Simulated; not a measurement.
Field-gradient calculation of LuPO$_{4}$ (part 1 of 2)

- system: LuPO$_{4}$ (I4₁/amd, 12 atoms in the cell)
- method: DFT, PBE, plane-wave PAW, default files, with spin-orbit coupling

It belongs to a series of runs on one base structure; here: spin-orbit coupling at the relaxed positions.

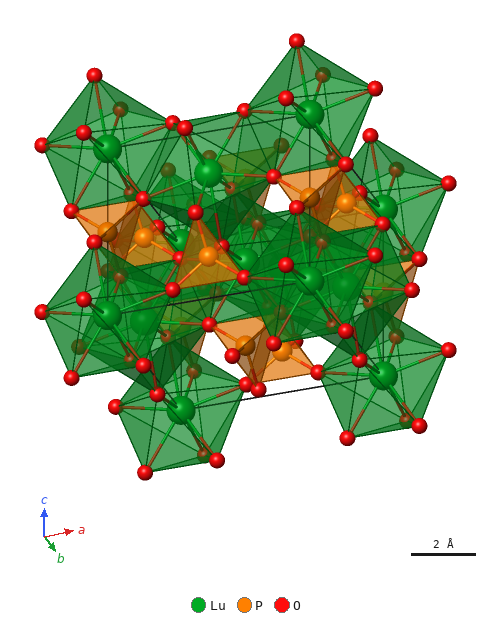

*The structure as given in the input (polyhedral view of the cell 2 times as large as that of the calculation, set on its symmetry axes, seen at an oblique angle; polyhedra are completed across the faces of the cell).*

### Key numbers

- outcome: converged
- space group (tolerance 0.01 Å): I4₁/amd (141)
- electrons treated: 108
- free energy: −35565.6791 eV
- Fermi energy: 11.597 eV
- gap on the k-point mesh: 6.10 eV
- net moment of the cell: 0.00 μB
- integrated absolute moment: 0.00 μB
- pressure: 4.98 GPa
- field gradient V_zz (10²¹ V/m²): Lu −2.95, Lu −2.95, P −0.58, P −0.58, O 9.20, O 9.20, O 9.20, O 9.20 (the first 8 of 12 sites)
- largest force (length of the vector): 0.029 eV/Å
- hardware: 1 thread of Arm Neoverse V2, 24 GiB of memory available, shared host
- wall time: 2.5 min
- peak memory: 1.2 GiB

### Input file
```yaml
crystal:
  lattice:
    - [-3.396, 3.396, 2.9775]
    - [3.396, -3.396, 2.9775]
    - [3.396, 3.396, -2.9775]
  atoms:
    - { symbol: Lu, position: [0.75, 0.25, 0.5] }
    - { symbol: Lu, position: [0.0, 0.0, 0.0] }
    - { symbol: P, position: [0.5, 0.5, 0.0] }
    - { symbol: P, position: [0.25, 0.75, 0.5] }
    - { symbol: O, position: [0.5149624183, 0.3372440374, 0.1777183809] }
    - { symbol: O, position: [0.0872440374, 0.4095256564, 0.3222816191] }
    - { symbol: O, position: [0.1595256564, 0.3372440374, 0.8222816191] }
    - { symbol: O, position: [0.0872440374, 0.7649624183, 0.6777183809] }
    - { symbol: O, position: [0.2350375817, 0.9127559626, 0.3222816191] }
    - { symbol: O, position: [0.6627559626, 0.4850375817, 0.8222816191] }
    - { symbol: O, position: [0.5904743436, 0.9127559626, 0.6777183809] }
    - { symbol: O, position: [0.6627559626, 0.8404743436, 0.1777183809] }
kpoints:
  mp_grid: { grid: [5, 5, 5] }
scf:
  occupations: { method: fermi_dirac, width: 0.02 }
hamiltonian:
  xc: pbe
  pseudopotentials: { kind: paw_fr }
output:
  forces: true
  stress: true
  populations: true
  efg:
    quadrupole_moments_barn: { Lu: 3.49, O: -0.02558 }
    contact_densities: true
  write_density: true
  write_potential: true
  elf: true
  volumetric_format: npy
magnetization:
  noncollinear: true
  spin_orbit: true
```

Launch command:
```bash
dft run input.yaml --threads 1 --pin off --max-ram 2560MiB --backend cpu --events-out ev --progress --plain --runs-dir out
```

### What the program printed
```
Lu: projections on atomic orbitals take those of the free atom [Kr 4d10] 4f14 5s2 5p6 5d1 6s2, of charge +0.00 (hamiltonian.pseudopotentials.projection_atoms); the dataset's partial waves leave at most 6.8e-7 of an orbital's norm unspanned inside its sphere
Engine: dft, aarch64-unknown-linux-gnu
Pseudopotentials: kind: paw_fr
Pseudopotential: Lu, paw_fr, valence charge 25, recommended cutoff 420 eV (normal), Lu.paw#standard-fr
Pseudopotential: P, paw_fr, valence charge 5, recommended cutoff 420 eV (normal), P.paw#standard-fr
Pseudopotential: O, paw_fr, valence charge 6, recommended cutoff 420 eV (normal), O.paw#standard-fr
Functional definition: PBE
  parameter kappa = 0.804
  parameter beta = 0.06672455060314922
  exchange = pbe_x(kappa = kappa, mu = beta*pi^2/3)
  correlation = pbe_c(beta = beta)
non-collinear run that drives no moment, with spin-orbit: no starting moment large enough to seed its density (crystal.atoms[].spin), no starting occupations that ask for one, no magnetisation constraint and no magnetic field, so the semilocal B_xc is pinned to zero
Crystal: 12 atoms, lattice volume = 137.356 Å³
Basis set: ecut = 420 eV, 2709 PW (Γ), exchange–correlation on 80×80×80 points (8 copies of the dense FFT grid, shifted against one another)
Bands: 132, of which v1, the nominal top of the filled ones, is band 108 counted from 1 (107 counted from 0)
Symmetry: 16 space group operations + 16 with time reversal
Magnetic group: BNS 141.552 (UNI 1212), of the structure as read, at distance tolerance 5.2e-5 Å
k-points: 18 of 125
Projection manifold: j_resolved (fully-relativistic pseudo-atomic orbitals)
Non-local potential: Lu, projectors of the file, l = 0: 3, l = 1: 4, l = 2: 4, l = 3: 6
Non-local potential: P, projectors of the file, l = 0: 2, l = 1: 4, l = 2: 4
Non-local potential: O, projectors of the file, l = 0: 2, l = 1: 4, l = 2: 2
PAW form: soft (Blöchl's): semilocal exchange-correlation on the pseudo side does not see the compensation charge
PAW one-centre angular grid: Lu, 590 points (default); XC on 64 Gauss nodes
PAW one-centre angular grid: P, 110 points (default); XC on 64 Gauss nodes
PAW one-centre angular grid: O, 110 points (default); XC on 64 Gauss nodes
Initial density: superposition of atomic densities (chi_scale 0.1, normalization cell, long waves kept (reshape's long-wave potential 0.02 eV rms))
Initial wavefunctions: pseudopotential atomic-orbital guess
Functional: x = pbe(κ = 0.804, μ = 0.2195149727645171), c = pbe(β = 0.06672455060314922)
SCF iter   1: F=—  HF=-35577.257891 eV  |F-HF|=—  |Δ(HF+E_count)|=         —  Δρ=1.19e-1  dr2=3.39e1  dr2_m=0.00e0 (ungated)  ethr=3.10e-3  |M|=0.00e0 ∫|m|=0.00e0 μB  |m|>n=0.0e0 m-floor=0.0e0 τ_xc=0.0e0  β_m=0.30  ⟨swp⟩=6.0  Hψ=5752  notcnv=0  defer=36
preconditioner: auto → Resta (q_TF=auto, 2.621 Å⁻¹)  ε∞=5.1  [insulator: Δε(μ)=4.053 eV  Ē_g=15.688 eV  σ=0.020 eV  W_gap=1.00  n_scr=46 (ndim 8)  ℏωp=31.7 eV  f_vac=0.000  D(μ)=0.00/eV (n_scr^D=0)  ε∞_Penn≈5.1]
spin=Noncollinear: Resta preconditioning applied to the charge; magnetization (m_x, m_y, m_z) channels mix plain (no charge-response kernel on spin).
SCF iter   2: F=—  HF=-35570.670189 eV  |F-HF|=—  |Δ(HF+E_count)|=    6.59e0  Δρ=7.63e-2  dr2=1.42e1  dr2_m=0.00e0 (ungated)  ethr=3.10e-3  |M|=0.00e0 ∫|m|=0.00e0 μB  |m|>n=0.0e0 m-floor=0.0e0 τ_xc=0.0e0  β_m=0.51  ⟨swp⟩=3.0  Hψ=2418  notcnv=0  defer=354
SCF iter   3: F=—  HF=-35566.284016 eV  |F-HF|=—  |Δ(HF+E_count)|=    4.39e0  Δρ=3.00e-2  dr2=1.72e0  dr2_m=0.00e0 (ungated)  ethr=3.10e-3  |M|=0.00e0 ∫|m|=0.00e0 μB  |m|>n=0.0e0 m-floor=0.0e0 τ_xc=0.0e0  β_m=0.45  ⟨swp⟩=4.2  Hψ=2468  notcnv=0  defer=342
SCF iter   4: F=—  HF=-35565.584330 eV  |F-HF|=—  |Δ(HF+E_count)|=   7.00e-1  Δρ=1.37e-2  dr2=2.34e-1  dr2_m=0.00e0 (ungated)  ethr=1.59e-3  |M|=0.00e0 ∫|m|=0.00e0 μB  |m|>n=0.0e0 m-floor=0.0e0 τ_xc=0.0e0  β_m=0.72  ⟨swp⟩=3.9  Hψ=2451  notcnv=0  defer=346
SCF iter   5: F=—  HF=-35565.689842 eV  |F-HF|=—  |Δ(HF+E_count)|=   1.06e-1  Δρ=4.92e-3  dr2=3.48e-2  dr2_m=0.00e0 (ungated)  ethr=2.17e-4  |M|=0.00e0 ∫|m|=0.00e0 μB  |m|>n=0.0e0 m-floor=0.0e0 τ_xc=0.0e0  β_m=0.83  ⟨swp⟩=4.3  Hψ=2520  notcnv=0  defer=346
SCF iter   6: F=—  HF=-35565.682498 eV  |F-HF|=—  |Δ(HF+E_count)|=   7.34e-3  Δρ=4.76e-3  dr2=1.84e-2  dr2_m=0.00e0 (ungated)  ethr=3.22e-5  |M|=0.00e0 ∫|m|=0.00e0 μB  |m|>n=0.0e0 m-floor=0.0e0 τ_xc=0.0e0  β_m=0.69  ⟨swp⟩=4.2  Hψ=2087  notcnv=0  defer=346
SCF iter   7: F=—  HF=-35565.677981 eV  |F-HF|=—  |Δ(HF+E_count)|=   4.52e-3  Δρ=8.02e-4  dr2=7.99e-4  dr2_m=0.00e0 (ungated)  ethr=1.70e-5  |M|=0.00e0 ∫|m|=0.00e0 μB  |m|>n=0.0e0 m-floor=0.0e0 τ_xc=0.0e0  β_m=0.84  ⟨swp⟩=2.3  Hψ=1882  notcnv=0  defer=346
SCF iter   8: F=—  HF=-35565.678927 eV  |F-HF|=—  |Δ(HF+E_count)|=   9.46e-4  Δρ=2.71e-4  dr2=9.29e-5  dr2_m=0.00e0 (ungated)  ethr=7.40e-7  |M|=0.00e0 ∫|m|=0.00e0 μB  |m|>n=0.0e0 m-floor=0.0e0 τ_xc=0.0e0  β_m=0.92  ⟨swp⟩=2.5  Hψ=2025  notcnv=0  defer=346
SCF iter   9: F=—  HF=-35565.679058 eV  |F-HF|=—  |Δ(HF+E_count)|=   1.31e-4  Δρ=4.45e-5  dr2=2.99e-6  dr2_m=0.00e0 (ungated)  ethr=8.60e-8  |M|=0.00e0 ∫|m|=0.00e0 μB  |m|>n=0.0e0 m-floor=0.0e0 τ_xc=0.0e0  β_m=0.96  ⟨swp⟩=2.0  Hψ=2056  notcnv=0  defer=346
SCF iter  10: F=—  HF=-35565.679061 eV  |F-HF|=—  |Δ(HF+E_count)|=   2.73e-6  Δρ=1.09e-5  dr2=1.66e-7  dr2_m=0.00e0 (ungated)  ethr=2.77e-9  |M|=0.00e0 ∫|m|=0.00e0 μB  |m|>n=0.0e0 m-floor=0.0e0 τ_xc=0.0e0  β_m=0.98  ⟨swp⟩=2.0  Hψ=1972  notcnv=0  defer=346
SCF iter  11: F=-35565.679061 eV  HF=-35565.679061 eV  |F-HF|=5.09e-10  |Δ(HF+E_count)|=   2.22e-7  Δρ=2.08e-6  dr2=6.94e-9  dr2_m=0.00e0 (ungated)  ethr=9.26e-11  |M|=0.00e0 ∫|m|=0.00e0 μB  |m|>n=0.0e0 m-floor=0.0e0 τ_xc=0.0e0  ⟨swp⟩=24.4  Hψ=14505  notcnv=0
SCF 1 converged in 11 iterations: F = -35565.679061 eV  dr2 = 6.94e-9
  greatest PAW one-centre occupation: 0.998 electrons in one spin orbital (limit 2), on the Lu atom at site 1 (counted from 0), in its partial waves of l = 0
```

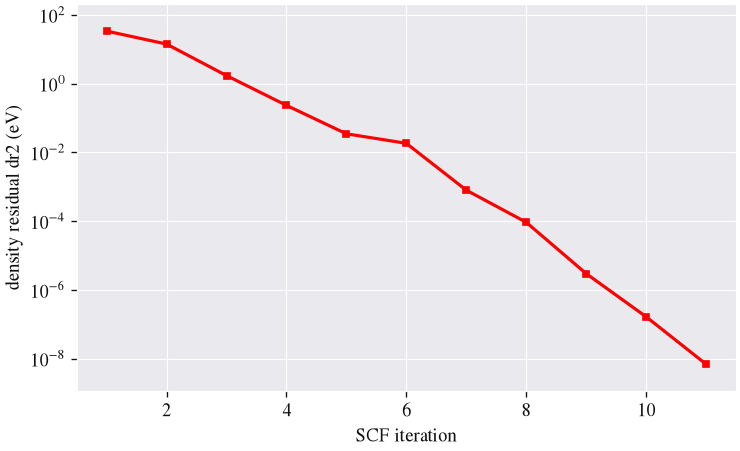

*Convergence of the self-consistent field: density residual dr2 against the SCF iteration.*

The residual falls at every step.

```
SCF converged after 11 iterations
Magnetization: |M| = 0.0000 μB,  M = (+0.0000, +0.0000, +0.0000) μB
Absolute magnetization: 0.0000 μB (∫|m|)
  site 0: m = (+0.0000, +0.0000, +0.0000) μB, |m| = 0.0000 μB  (R = 0.93 Å)
  site 1: m = (+0.0000, +0.0000, +0.0000) μB, |m| = 0.0000 μB  (R = 0.93 Å)
  site 2: m = (+0.0000, +0.0000, +0.0000) μB, |m| = 0.0000 μB  (R = 0.64 Å)
  site 3: m = (+0.0000, +0.0000, +0.0000) μB, |m| = 0.0000 μB  (R = 0.64 Å)
  site 4: m = (+0.0000, +0.0000, +0.0000) μB, |m| = 0.0000 μB  (R = 0.64 Å)
  site 5: m = (+0.0000, +0.0000, +0.0000) μB, |m| = 0.0000 μB  (R = 0.64 Å)
  site 6: m = (+0.0000, +0.0000, +0.0000) μB, |m| = 0.0000 μB  (R = 0.64 Å)
  site 7: m = (+0.0000, +0.0000, +0.0000) μB, |m| = 0.0000 μB  (R = 0.64 Å)
  site 8: m = (+0.0000, +0.0000, +0.0000) μB, |m| = 0.0000 μB  (R = 0.64 Å)
  site 9: m = (+0.0000, +0.0000, +0.0000) μB, |m| = 0.0000 μB  (R = 0.64 Å)
  site 10: m = (+0.0000, +0.0000, +0.0000) μB, |m| = 0.0000 μB  (R = 0.64 Å)
  site 11: m = (+0.0000, +0.0000, +0.0000) μB, |m| = 0.0000 μB  (R = 0.64 Å)
Free energy (F): -35565.679061 eV
Harris-Foulkes:  -35565.679061 eV  (|F-HF|=5.09e-10)
Internal energy: -35565.679061 eV  (E = F + TS)
E sigma→0 (E₀):  -35565.679061 eV
Fermi energy:    11.597239 eV
--- Per-component energies (eV) ---
  E_band       = -68.931597
  E_kinetic    = 2421.022719
  E_local      = -17623.321778  (includes V_loc(G=0)·N_el)
  E_nonlocal   = 1597.747304
  E_hartree    = 7269.785991
  E_xc         = -1159.864108
  E_vxc        = -1405.113136  (∫ρ·V_xc dr)
  E_paw        = -17189.655193  (= ΣΔE_a)
  E_vpaw       = 401.143724  (= ΣTr[D̂ρ^β])
  E_aug_tail   = 0.020287  (compensation charges beyond the density's cutoff)
  E_ewald      = -10881.414283
  E_smearing   = -0.000000  (= −TS)
  E_closure    = 0.000000  (closes the sum)
  Σ components = -35565.679061   (vs F -35565.679061, Δ=0.00e0)
--- Forces (eV/Å), atoms counted from 1 ---
  atom   1  Lu     0.00000000     0.00000000     0.00000000
  atom   2  Lu     0.00000000     0.00000000     0.00000000
  atom   3  P      0.00000000     0.00000000     0.00000000
  atom   4  P      0.00000000     0.00000000     0.00000000
  atom   5  O      0.00000000     0.00552944    -0.02840582
  atom   6  O     -0.00552944    -0.00000000    -0.02840582
  atom   7  O      0.00000000    -0.00552944    -0.02840582
  atom   8  O      0.00552944     0.00000000    -0.02840582
  atom   9  O      0.00000000    -0.00552944     0.02840582
  atom  10  O     -0.00552944     0.00000000     0.02840582
  atom  11  O      0.00000000     0.00552944     0.02840582
  atom  12  O      0.00552944    -0.00000000     0.02840582
  max |Σ_I F_I| component: 6.49e-18 eV/Å
--- Stress (GPa, compression-positive) ---
        4.794227       0.000000       0.000000
        0.000000       4.794227       0.000000
        0.000000      -0.000000       5.363762
  P = ⅓ Tr σ = 4.9841 GPa (49.841 kbar)
--- PAW observables at the nuclei: V_zz in 10²¹ V/m², potentials from the cell's mean, atoms counted from 1 ---
  atom   1  Lu V_zz =    -2.945238   η = 0.0000   by run symmetry: allowed   C_q = -248.5422 MHz
            electrostatic potential = -13911.980993 V   contact ρ = 7018284.541549 e/Å³
  atom   2  Lu V_zz =    -2.945238   η = 0.0000   by run symmetry: allowed   C_q = -248.5422 MHz
            electrostatic potential = -13911.980993 V   contact ρ = 7018284.541549 e/Å³
  atom   3  P  V_zz =    -0.580691   η = 0.0000   by run symmetry: allowed
            electrostatic potential = -1493.551716 V   contact ρ = 16008.445099 e/Å³
  atom   4  P  V_zz =    -0.580691   η = 0.0000   by run symmetry: allowed
            electrostatic potential = -1493.551716 V   contact ρ = 16008.445099 e/Å³
  atom   5  O  V_zz =    +9.196056   η = 0.2202   by run symmetry: allowed   C_q = -5.6880 MHz
            electrostatic potential = -625.211445 V   contact ρ = 2155.647554 e/Å³
  atom   6  O  V_zz =    +9.196056   η = 0.2202   by run symmetry: allowed   C_q = -5.6880 MHz
            electrostatic potential = -625.211445 V   contact ρ = 2155.647554 e/Å³
  atom   7  O  V_zz =    +9.196056   η = 0.2202   by run symmetry: allowed   C_q = -5.6880 MHz
            electrostatic potential = -625.211445 V   contact ρ = 2155.647554 e/Å³
  atom   8  O  V_zz =    +9.196056   η = 0.2202   by run symmetry: allowed   C_q = -5.6880 MHz
            electrostatic potential = -625.211445 V   contact ρ = 2155.647554 e/Å³
  atom   9  O  V_zz =    +9.196056   η = 0.2202   by run symmetry: allowed   C_q = -5.6880 MHz
            electrostatic potential = -625.211445 V   contact ρ = 2155.647554 e/Å³
  atom  10  O  V_zz =    +9.196056   η = 0.2202   by run symmetry: allowed   C_q = -5.6880 MHz
            electrostatic potential = -625.211445 V   contact ρ = 2155.647554 e/Å³
  atom  11  O  V_zz =    +9.196056   η = 0.2202   by run symmetry: allowed   C_q = -5.6880 MHz
            electrostatic potential = -625.211445 V   contact ρ = 2155.647554 e/Å³
  atom  12  O  V_zz =    +9.196056   η = 0.2202   by run symmetry: allowed   C_q = -5.6880 MHz
            electrostatic potential = -625.211445 V   contact ρ = 2155.647554 e/Å³
--- Band table (eV; the first three rows and the last of 18) ---
  k-point 0: bands = ["-44.4893", "-44.4893", "-44.4794", "-44.4794", "-20.3151", "-20.3151", "-20.2502", "-20.2502", "-13.8399", "-13.8399", "-13.7248", "-13.7248", "-13.7068", "-13.7068", "-13.4593", "-13.4593", "-11.9684", "-11.9684", "-11.4045", "-11.4045", "-9.1818", "-9.1818", "-9.0774", "-9.0774", "-8.8551", "-8.8551", "-8.8438", "-8.8438", "-8.7454", "-8.7454", "-8.5523", "-8.5523", "0.0515", "0.0515", "1.3180", "1.3180", "2.5711", "2.5711", "2.8906", "2.8906", "3.0029", "3.0029", "3.4621", "3.4621", "4.0154", "4.0154", "4.0808", "4.0808", "4.3896", "4.3896", "4.8639", "4.8639", "5.3960", "5.3960", "5.4621", "5.4621", "5.5942", "5.5942", "5.6659", "5.6659", "5.9478", "5.9478", "6.0160", "6.0160", "6.0472", "6.0472", "6.0523", "6.0523", "6.1153", "6.1153", "6.4125", "6.4125", "6.8612", "6.8612", "7.0073", "7.0073", "7.2958", "7.2958", "7.3282", "7.3282", "7.3622", "7.3622", "7.4488", "7.4488", "7.4668", "7.4668", "7.4819", "7.4819", "7.6121", "7.6121", "7.6910", "7.6910", "7.7784", "7.7784", "7.9311", "7.9311", "7.9934", "7.9934", "8.0229", "8.0229", "8.1347", "8.1347", "8.1765", "8.1765", "8.2313", "8.2313", "8.5433", "8.5433", "14.6409", "14.6409", "15.4754", "15.4754", "16.2264", "16.2264", "16.2320", "16.2320", "16.4327", "16.4327", "16.5482", "16.5482", "16.5980", "16.5980", "16.8484", "16.8484", "17.1137", "17.1137", "17.2974", "17.2974", "18.1234", "18.1234", "18.9096", "18.9096"]
  k-point 1: bands = ["-44.4883", "-44.4883", "-44.4804", "-44.4804", "-20.3092", "-20.3092", "-20.2568", "-20.2568", "-13.8459", "-13.8459", "-13.7461", "-13.7461", "-13.6851", "-13.6851", "-13.4985", "-13.4985", "-11.8454", "-11.8454", "-11.4001", "-11.4001", "-9.1427", "-9.1427", "-9.0478", "-9.0478", "-8.9106", "-8.9106", "-8.8952", "-8.8952", "-8.7832", "-8.7832", "-8.6348", "-8.6348", "0.3055", "0.3055", "1.4168", "1.4168", "2.7326", "2.7326", "2.8659", "2.8659", "2.9402", "2.9402", "3.5974", "3.5974", "3.7916", "3.7916", "3.8376", "3.8376", "4.5832", "4.5832", "4.9999", "4.9999", "5.3852", "5.3852", "5.5665", "5.5665", "5.6009", "5.6009", "5.7267", "5.7267", "5.9608", "5.9608", "6.0198", "6.0198", "6.0333", "6.0333", "6.0632", "6.0632", "6.0961", "6.0961", "6.3192", "6.3192", "6.7707", "6.7707", "7.0064", "7.0064", "7.2039", "7.2039", "7.2448", "7.2448", "7.2967", "7.2967", "7.3249", "7.3249", "7.3849", "7.3849", "7.4813", "7.4813", "7.6029", "7.6029", "7.6438", "7.6438", "7.6722", "7.6722", "7.8107", "7.8107", "7.9391", "7.9391", "8.0090", "8.0090", "8.1692", "8.1692", "8.2041", "8.2041", "8.2459", "8.2459", "8.4413", "8.4413", "15.1464", "15.1464", "15.1853", "15.1853", "15.9731", "15.9731", "16.2044", "16.2044", "16.3755", "16.3755", "16.4963", "16.4963", "16.5855", "16.5855", "17.1696", "17.1696", "17.3469", "17.3469", "17.9092", "17.9092", "18.5071", "18.5071", "18.5961", "18.5961"]
```
